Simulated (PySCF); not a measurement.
# CH3Cl (chloromethane): wB97X-V/STO-6G

What is the vertical ionisation energy of CH3Cl (chloromethane) at wB97X-V/STO-6G? The job is set up through a Python script.

The results are computed with PySCF 2.14.0.

8 further runs of the same task are left out: 8 set aside as unsound or not needed.

**The experiment to reproduce.**

From NIST CCCBDB, for the gas: vertical ionisation energy 11.29 eV.

The runs below are set against these values where they give the same quantity.

### Step 1. Starting point

The species is CH3Cl (5 atoms), meant as a singlet with charge 0. SMILES: `CCl`. The coordinates come from a PBE0-D4/def2-TZVP relaxation.

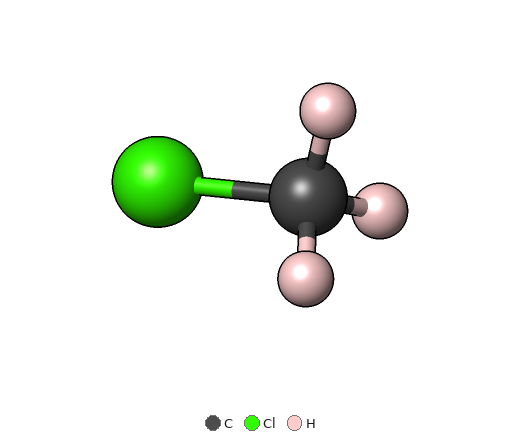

The structure, seen from a chosen angle (carbon dark grey, chlorine green, hydrogen pink).

### Step 2. The energy at wB97X-V/STO-6G

input.py

```python
# CCl
from pyscf import gto, dft

mol = gto.M(
    atom='''
C       -0.120900       0.010000       0.051300
Cl       1.469400      -0.290800      -0.672500
H       -0.284800      -0.715400       0.844700
H       -0.880000      -0.097100      -0.720100
H       -0.133800       1.019700       0.455100
''',
    verbose=3,
    max_memory=1860,
    basis='sto-6g',
    spin=0,
)

mf = dft.RKS(mol)
mf.xc = 'wb97x-v'
mf.grids.level = 5
mf.nlcgrids.level = 1
mf.conv_tol = 1e-10
mf.kernel()
if not mf.converged:
    mf = mf.newton().run(mf.mo_coeff, mf.mo_occ)

energy = mf.e_tot
print(f'total energy: {energy:.8f} hartree')
```

The run is started by

```sh
OMP_NUM_THREADS=1 python input.py
```

What it wrote:

```text
converged SCF energy = -498.37765189351
total energy: -498.37765189 hartree
```

It took 25 s on 1 thread of Arm Neoverse N1, shared host; peak memory 0.19 GiB.

### Step 3. The doublet cation, same level

calc.py

```python
from pyscf import gto, dft

system = gto.Mole()
system.atom = '''
C       -0.120900       0.010000       0.051300
Cl       1.469400      -0.290800      -0.672500
H       -0.284800      -0.715400       0.844700
H       -0.880000      -0.097100      -0.720100
H       -0.133800       1.019700       0.455100
'''
system.max_memory = 1860
system.charge = 1
system.verbose = 3
system.spin = 1
system.basis = 'sto-6g'
system.build()

ks = dft.UKS(system)
ks.xc = 'wb97x-v'
ks.nlcgrids.level = 1
ks.conv_tol = 1e-10
ks.grids.level = 5
ks.kernel()
if not ks.converged:
    ks = ks.newton().run(ks.mo_coeff, ks.mo_occ)

e_tot = ks.e_tot
print(f'total energy: {e_tot:.8f} hartree')
```

The run is started by

```sh
OMP_NUM_THREADS=1 python calc.py
```

What it wrote:

```text
converged SCF energy = -497.980301611139  <S^2> = 0.75075012  2S+1 = 2.00075
total energy: -497.98030161 hartree
```

Run time: 37 s. Hardware: 1 thread of Arm Neoverse N1, shared host; peak memory 0.2 GiB.

### Step 4. Summary of results

At wB97X-V/STO-6G:

| quantity | value |
| --- | --- |
| singlet CH3Cl: total energy | -498.37765 Eh |
| singlet CH3Cl: dipole moment | 2.12 D |
| singlet CH3Cl: HOMO energy | -9.34 eV |
| singlet CH3Cl: LUMO energy | 7.08 eV |
| singlet CH3Cl: HOMO–LUMO gap | 16.41 eV |
| doublet cation: total energy | -497.98030 Eh |
| doublet cation: HOMO energy (highest over α and β) | -19.79 eV |
| doublet cation: LUMO energy (lowest over α and β) | -12.18 eV |
| doublet cation: ⟨S²⟩ | 0.751 |
| vertical ionisation energy (to the doublet cation) | 10.812 eV |

The vertical ionisation energy comes to 10.81 eV (249 kcal/mol). The negative HOMO energy of the first species, 9.34 eV, lies 1.48 eV below that difference. The measured vertical value is 11.29 eV (NIST CCCBDB): this level is 0.48 eV (4 %) too low. In a minimal basis such a difference can be off by several eV, whatever the method.
